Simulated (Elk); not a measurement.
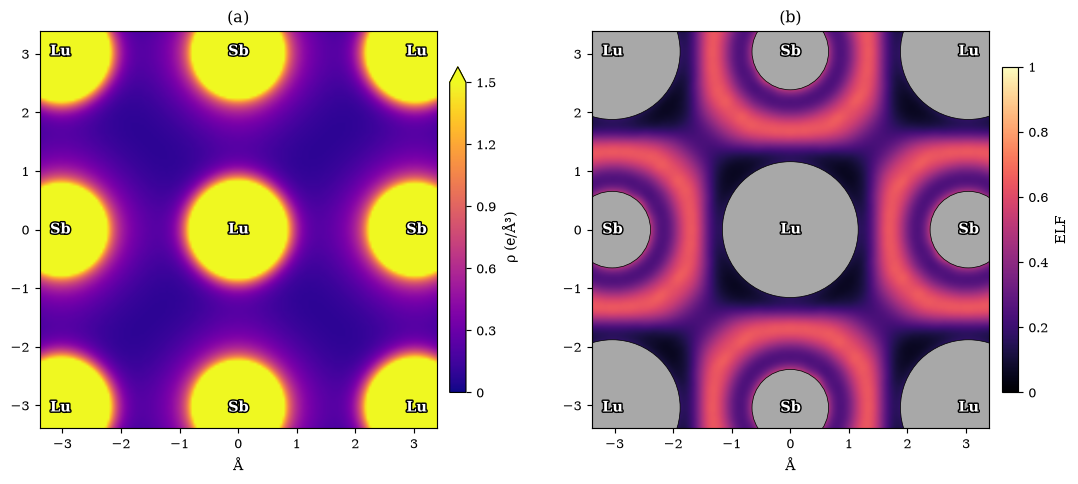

The picture shows: LuSb. (a) electron density; (b) electron localisation function on the (010) plane of the conventional cell. Grey discs cover the atomic cores in the ELF map.

Space group Fm-3m; a structure from a database of computed crystals, not necessarily the ambient phase.

These are results of Kohn-Sham DFT of a periodic cell, PBE, APW+lo converged in Elk 11.2.3 (patched build), not measurements.

Q: Describe what can be read from this map.

A: The section cuts through Lu and Sb sites.
Lu–Sb (3.04 Å): ρ is about 0.24 e/Å³ halfway; the ELF peaks at about 0.65 in the valence shell of Sb, 1.3 Å from its nucleus, and is about 0.45 at the midpoint.
Between the atoms the lowest density in this plane is 0.08 e/Å³.

Cost: the PBE single point behind this (2 atoms in its input) took 34 s (wall time) on 4 threads of Arm Neoverse V2. Command: `OMP_NUM_THREADS=4 elk`. The host was shared, so the time is rough.
